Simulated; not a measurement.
# SiH5 (doublet): from Hartree-Fock to the top rungs at distance Si1–H5 along a hydrogen transfer = 1.665 Å, 6-31G, part 2 of 2

Gaussian basis; 6-31G, core rule «outside noble gas», up to 5 orbitals frozen.

## Step 10: CASSCF and MRCISD+Q, 3 electrons in 3 orbitals

in.yaml

```yaml
crystal:
  periodic: [false, false, false]
  atoms:
    - {symbol: Si, position_ang: [-0.092513, 0.000000, 0.000000]}
    - {symbol: H, position_ang: [-0.587385, 1.399708, 0.000000]}
    - {symbol: H, position_ang: [-0.587385, -0.699854, 1.212183]}
    - {symbol: H, position_ang: [-0.587385, -0.699854, -1.212183]}
    - {symbol: H, position_ang: [1.572487, 0.000000, 0.000000]}
    - {symbol: H, position_ang: [2.767487, 0.000000, 0.000000]}
basis:
  gaussian: {orbitals: 6-31G}
magnetization: {spin_polarized: false, initial_magnetization: 1}
correlation: {method: fic_mrcisd_q, electrons: outside_noble_gas, active_space: {window: {electrons: 3, orbitals: 3}}}
```

Command:

```
$ dft run in.yaml --threads 1 --pin off --events-out ev --progress --plain --max-ram 2393MiB
```

The log of the run, cut to the lines that bear on the results:

```text
Functional definition: HF
  name "HF"
  cite "Fock, Z. Phys. 61, 126 (1930) doi:10.1007/BF01340294"
  parent pbe
[...]
300 factors; integrals over basis functions are off by at most 6.1e-4 eV
[...]
mean field -7936.13660128 eV, -291.6476407903 hartree, gradient 2.7e-6 eV, S^2 0.750000; 0 other end points of the search recorded, 0 dependent functions left out
reference -7936.13660128 eV, -291.6476407903 hartree; 10, 9 occupied and 13, 14 virtual orbitals, 300 factors
state -7936.72248074 eV, -291.6691714633 hartree
contracted CI cycle   1: correlation 0.00000000 eV, 0.0000000000 hartree, residual 9.53e0 eV
contracted CI cycle   2: correlation -1.90815210 eV, -0.0701232964 hartree, residual 1.64e0 eV
contracted CI cycle   3: correlation -1.97496625 eV, -0.0725786711 hartree, residual 4.41e-1 eV
contracted CI cycle   4: correlation -1.97902347 eV, -0.0727277712 hartree, residual 1.05e-1 eV
[...]
contracted CI cycle   6: correlation -2.12928632 eV, -0.0782498289 hartree, residual 3.83e-2 eV
contracted CI cycle   7: correlation -2.12931794 eV, -0.0782509910 hartree, residual 1.51e-2 eV
contracted CI cycle   8: correlation -2.12932237 eV, -0.0782511537 hartree, residual 5.01e-3 eV
contracted CI cycle   9: correlation -2.12932288 eV, -0.0782511726 hartree, residual 1.64e-3 eV
contracted CI cycle  10: correlation -2.12932294 eV, -0.0782511747 hartree, residual 5.24e-4 eV
state -7936.54525439 eV, -291.6626585153 hartree; corrected -7938.81406365 eV, -291.7460357177 hartree
state -7936.54525439 eV, -291.6626585153 hartree; corrected -7938.81406365 eV, -291.7460357177 hartree
the orbitals are reached from a further start. From the first start the search ends at -7936.72247198 eV, -291.6691711415 hartree
WARN: the results are in doubt because another end's mean lies 0.177 eV lower, and its corrected mean 0.011 eV higher
Total energy: -7938.81406365 eV, -291.7460357177 hartree
In doubt: another end's mean lies 0.177 eV lower, and its corrected mean 0.011 eV higher
```

Wall time 0.33 s (1 thread of Intel Xeon 6975P-C, shared host).

From the report: 9 determinants; active occupations 1.98, 1.00, 0.02. Mind the lines of doubt at the end of the log.

## Step 11: CASSCF and NEVPT2, 3 electrons in 3 orbitals

in.yaml: that of step 10 with these lines changed.

```diff
@@ -12,2 +12,2 @@
 magnetization: {spin_polarized: false, initial_magnetization: 1}
-correlation: {method: fic_mrcisd_q, electrons: outside_noble_gas, active_space: {window: {electrons: 3, orbitals: 3}}}
+correlation: {method: sc_nevpt2, electrons: outside_noble_gas, active_space: {window: {electrons: 3, orbitals: 3}}}
```

Same command.

The log of the run, cut to the lines that bear on the results:

```text
Functional definition: HF
  name "HF"
  cite "Fock, Z. Phys. 61, 126 (1930) doi:10.1007/BF01340294"
  parent pbe
[...]
300 factors; integrals over basis functions are off by at most 6.1e-4 eV
[...]
mean field -7936.13660128 eV, -291.6476407903 hartree, gradient 2.7e-6 eV, S^2 0.750000; 0 other end points of the search recorded, 0 dependent functions left out
reference -7936.13660128 eV, -291.6476407903 hartree; 10, 9 occupied and 13, 14 virtual orbitals, 300 factors
state -7936.72248074 eV, -291.6691714633 hartree
state -7936.72248074 eV, -291.6691714633 hartree; corrected -7938.21032428 eV, -291.7238487050 hartree
state -7936.54525439 eV, -291.6626585153 hartree
state -7936.54525439 eV, -291.6626585153 hartree; corrected -7938.10242914 eV, -291.7198836319 hartree
state -7936.72248074 eV, -291.6691714633 hartree; corrected -7938.21032428 eV, -291.7238487050 hartree
Total energy: -7938.21032428 eV, -291.7238487050 hartree
```

Run time: 0.21 s. Hardware: 1 thread of Intel Xeon 6975P-C, shared host.

From the report: 9 determinants; active occupations 1.96, 1.00, 0.04.

## Step 12: CASSCF and MRCISD+Q, 9 electrons in 9 orbitals

in.yaml: that of step 11 with these lines changed.

```diff
@@ -12,2 +12,2 @@
 magnetization: {spin_polarized: false, initial_magnetization: 1}
-correlation: {method: sc_nevpt2, electrons: outside_noble_gas, active_space: {window: {electrons: 3, orbitals: 3}}}
+correlation: {method: fic_mrcisd_q, electrons: outside_noble_gas, active_space: {window: {electrons: 9, orbitals: 9}, shells: [{species: H, l: s, shell: 1}, {species: Si, l: s, shell: 3}, {species: Si, l: p, shell: 3}]}}
```

The command is unchanged.

The log of the run, cut to the lines that bear on the results:

```text
Functional definition: HF
  name "HF"
  cite "Fock, Z. Phys. 61, 126 (1930) doi:10.1007/BF01340294"
  parent pbe
[...]
507 factors; integrals over basis functions are off by at most 5.6e-8 eV
[...]
mean field -7936.13675160 eV, -291.6476463145 hartree, gradient 2.7e-6 eV, S^2 0.750000; 0 other end points of the search recorded, 0 dependent functions left out
reference -7936.13675160 eV, -291.6476463145 hartree; 10, 9 occupied and 13, 14 virtual orbitals, 507 factors
state -7938.09743910 eV, -291.7197002511 hartree
contracted CI cycle   1: correlation 0.00000000 eV, 0.0000000000 hartree, residual 5.70e0 eV
contracted CI cycle   2: correlation -0.64370556 eV, -0.0236557431 hartree, residual 1.41e0 eV
contracted CI cycle   3: correlation -0.67999843 eV, -0.0249894815 hartree, residual 2.91e-1 eV
contracted CI cycle   4: correlation -0.68161517 eV, -0.0250488956 hartree, residual 8.02e-2 eV
contracted CI cycle   5: correlation -0.68172014 eV, -0.0250527531 hartree, residual 1.72e-2 eV
contracted CI cycle   6: correlation -0.68172540 eV, -0.0250529463 hartree, residual 3.88e-3 eV
contracted CI cycle   7: correlation -0.68172567 eV, -0.0250529563 hartree, residual 8.64e-4 eV
state -7938.09743910 eV, -291.7197002511 hartree; corrected -7938.79019550 eV, -291.7451585793 hartree
Total energy: -7938.79019550 eV, -291.7451585793 hartree
Checks for a lower state left out: starts, orbital_swaps
```

Wall time 3 s (1 thread of Intel Xeon 6975P-C, shared host); peak memory 0.32 GiB.

From the report: 8,036 determinants; active occupations 1.98, 1.97, 1.97, 1.96, 1.00, 0.04, 0.03, 0.02, 0.02.

## Step 13: CASSCF and NEVPT2, 9 electrons in 9 orbitals

in.yaml: that of step 12 with these lines changed.

```diff
@@ -12,2 +12,2 @@
 magnetization: {spin_polarized: false, initial_magnetization: 1}
-correlation: {method: fic_mrcisd_q, electrons: outside_noble_gas, active_space: {window: {electrons: 9, orbitals: 9}, shells: [{species: H, l: s, shell: 1}, {species: Si, l: s, shell: 3}, {species: Si, l: p, shell: 3}]}}
+correlation: {method: sc_nevpt2, electrons: outside_noble_gas, active_space: {window: {electrons: 9, orbitals: 9}, shells: [{species: H, l: s, shell: 1}, {species: Si, l: s, shell: 3}, {species: Si, l: p, shell: 3}]}}
```

Same command.

The log of the run:

```text
Functional definition: HF
  name "HF"
  cite "Fock, Z. Phys. 61, 126 (1930) doi:10.1007/BF01340294"
  parent pbe
  exchange = exact_x
  correlation = 0
507 factors; integrals over basis functions are off by at most 5.6e-8 eV
mean field evaluation 1: about -7935.4377 eV, gradient 7.7e0 eV
mean field evaluation 2: about -7935.4414 eV, gradient 7.7e0 eV
mean field evaluation 4: about -7936.0874 eV, gradient 1.1e0 eV
mean field evaluation 8: about -7936.1368 eV, gradient 7.6e-3 eV
mean field -7936.13675160 eV, -291.6476463145 hartree, gradient 2.7e-6 eV, S^2 0.750000; 0 other end points of the search recorded, 0 dependent functions left out
reference -7936.13675160 eV, -291.6476463145 hartree; 10, 9 occupied and 13, 14 virtual orbitals, 507 factors
state -7938.09743910 eV, -291.7197002511 hartree
state -7938.09743910 eV, -291.7197002511 hartree; corrected -7938.61311407 eV, -291.7386509568 hartree
Total energy: -7938.61311407 eV, -291.7386509568 hartree
Checks for a lower state left out: starts, orbital_swaps
```

Run time: 1.7 s. Hardware: 1 thread of Intel Xeon 6975P-C, shared host.

From the report: 8,036 determinants; active occupations 1.98, 1.97, 1.97, 1.96, 1.00, 0.04, 0.03, 0.02, 0.02.

## Step 14: Full CI

in.yaml: that of step 13 with these lines changed.

```diff
@@ -12,2 +12,2 @@
 magnetization: {spin_polarized: false, initial_magnetization: 1}
-correlation: {method: sc_nevpt2, electrons: outside_noble_gas, active_space: {window: {electrons: 9, orbitals: 9}, shells: [{species: H, l: s, shell: 1}, {species: Si, l: s, shell: 3}, {species: Si, l: p, shell: 3}]}}
+correlation: {method: fci, electrons: outside_noble_gas}
```

Same command.

The log of the run:

```text
Functional definition: HF
  name "HF"
  cite "Fock, Z. Phys. 61, 126 (1930) doi:10.1007/BF01340294"
  parent pbe
  exchange = exact_x
  correlation = 0
507 factors; integrals over basis functions are off by at most 5.6e-8 eV
mean field evaluation 1: about -7935.4377 eV, gradient 7.7e0 eV
mean field evaluation 2: about -7935.4414 eV, gradient 7.7e0 eV
mean field evaluation 4: about -7936.0874 eV, gradient 1.1e0 eV
mean field evaluation 8: about -7936.1368 eV, gradient 7.6e-3 eV
mean field -7936.13675160 eV, -291.6476463145 hartree, gradient 2.7e-6 eV, S^2 0.750000; 0 other end points of the search recorded, 0 dependent functions left out
mean field evaluation 16: about -7936.0730 eV, gradient 2.9e0 eV
5 core orbitals not correlated: weight in the atoms' cores, before any rotation towards them, 1.000 or more for the frozen orbitals, at most 0.000 for the correlated occupied ones
reference -7936.13675160 eV, -291.6476463145 hartree; 5, 4 occupied and 13, 14 virtual orbitals, 507 factors
state -7938.80351064 eV, -291.7456479016 hartree
Total energy: -7938.80351064 eV, -291.7456479016 hartree
```

Wall time 66 s (1 thread of Intel Xeon 6975P-C, shared host); peak memory 1.2 GiB.

From the report: 13,106,016 determinants, symmetry A'.

## Step 15: How many determinants matter

Natural occupations of the FCI state about the gap (report; correlated orbitals 1 to 10): 1.978, 1.964, 1.964, 1.955, 0.998, 0.040, 0.028, 0.025, 0.025, 0.005. The count of effectively unpaired electrons, Σ n²(2 − n)², is 1.03; a single determinant of this spin has 1.

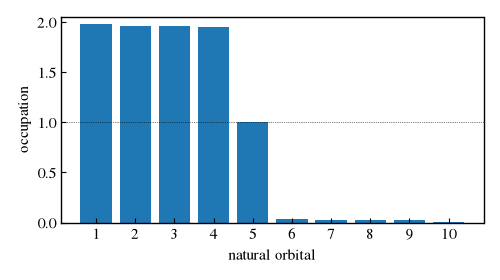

Natural occupations of the FCI state.

## Step 16: Misses and costs

The yardstick is full CI for this spin, exact in this basis with these frozen cores. Rows without a time come out of other runs: HF, MP2 and CCSD of CCSD(T), CCSDT of CCSDT(Q), CASSCF and MRCISD of the multireference runs.

```
          method  energy from the lowest RHF (meV)  from FCI (meV)    time
             RHF                               0.0         +2666.9        
             UHF                            -151.5         +2515.4        
            RMP2                           -1865.3          +801.6        
            UMP2                           -1895.5          +771.4        
            CISD                           -2500.8          +166.1  0.39 s
           RCCSD                           -2625.1           +41.8        
           UCCSD                           -2626.5           +40.4        
        RCCSD(T)                           -2654.2           +12.7   0.3 s
        UCCSD(T)                           -2654.4           +12.5  0.36 s
         BCCD(T)                           -2654.6           +12.3  0.36 s
          RCCSDT                           -2665.5            +1.4        
          UCCSDT                           -2665.6            +1.3        
       RCCSDT(Q)                           -2666.5            +0.4     2 s
       UCCSDT(Q)                           -2666.6            +0.3   1.8 s
         RCCSDTQ                           -2666.9             0.0    21 s
     CASSCF pair                            -585.9         +2081.0        
     NEVPT2 pair                           -2073.7          +593.2  0.21 s
  CASSCF valence                           -1960.8          +706.1        
  NEVPT2 valence                           -2476.5          +190.4   1.7 s
  MRCISD valence                           -2642.6           +24.3        
MRCISD+Q valence                           -2653.6           +13.3     3 s
             FCI                           -2666.9               0    66 s
```

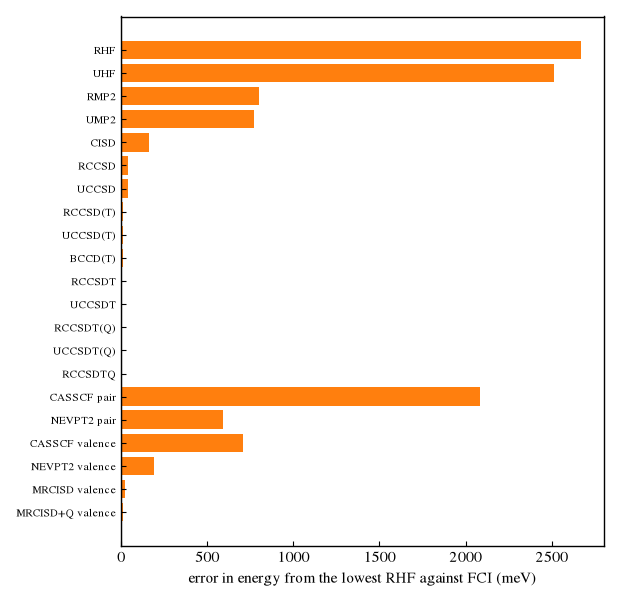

Error of each method against FCI.

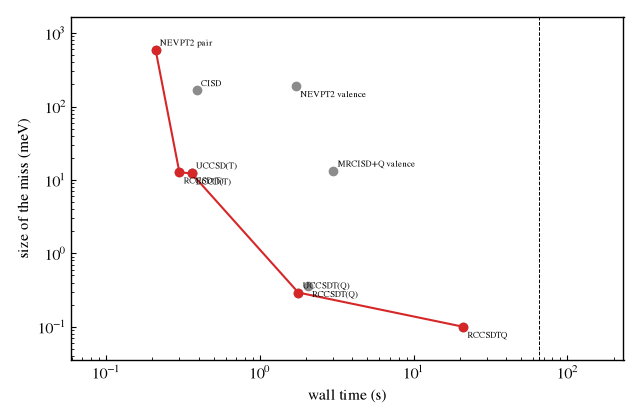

Accuracy for the time spent; red marks the levels that beat every quicker one drawn (of those quicker than the yardstick), and the dashed line is the time of FCI. Misses under 0.1 meV are drawn at that value. Times are from a shared host. Runs this short are mostly start-up, so their order is noise.

Not comparable, so not listed: CASSCF and MRCISD+Q, 3 electrons in 3 orbitals (they don't share determinant, frozen orbitals or solution with the rows shown, or repeat one).

## Step 17: What came out

The summary covers parts 1 to 2.

| quantity | value |
| --- | --- |
| FCI below the RHF energy | -2.6669 eV |
| RMP2 from FCI | +801.6 meV |
| UMP2 from FCI | +771.4 meV |
| RCCSD from FCI | +41.8 meV |
| RCCSD(T) from FCI | +12.7 meV |
| UCCSD(T) from FCI | +12.5 meV |
| RCCSDT(Q) from FCI | +0.4 meV |
| UCCSDT(Q) from FCI | +0.3 meV |
| NEVPT2 pair from FCI | +593.2 meV |
| NEVPT2 valence from FCI | +190.4 meV |
| MRCISD+Q valence from FCI | +13.3 meV |
| levels within 1 kcal/mol (43 meV) | RCCSD, UCCSD, RCCSD(T), UCCSD(T), BCCD(T), RCCSDT, UCCSDT, RCCSDT(Q), UCCSDT(Q), RCCSDTQ, MRCISD valence, MRCISD+Q valence |
| T1 diagnostic | 0.027 |
| effectively unpaired electrons | 1.03 |

In words: RCCSD(T) misses by +12.7 meV, 0.5 % of the correlation energy. One determinant dominates. Of the multireference levels listed MRCISD+Q valence comes nearest in total energy (+13.3 meV), which doesn't show that its space is the better one. These misses are within one basis, not against nature; the frozen cores of restricted and unrestricted runs differ, which can shift their rows.
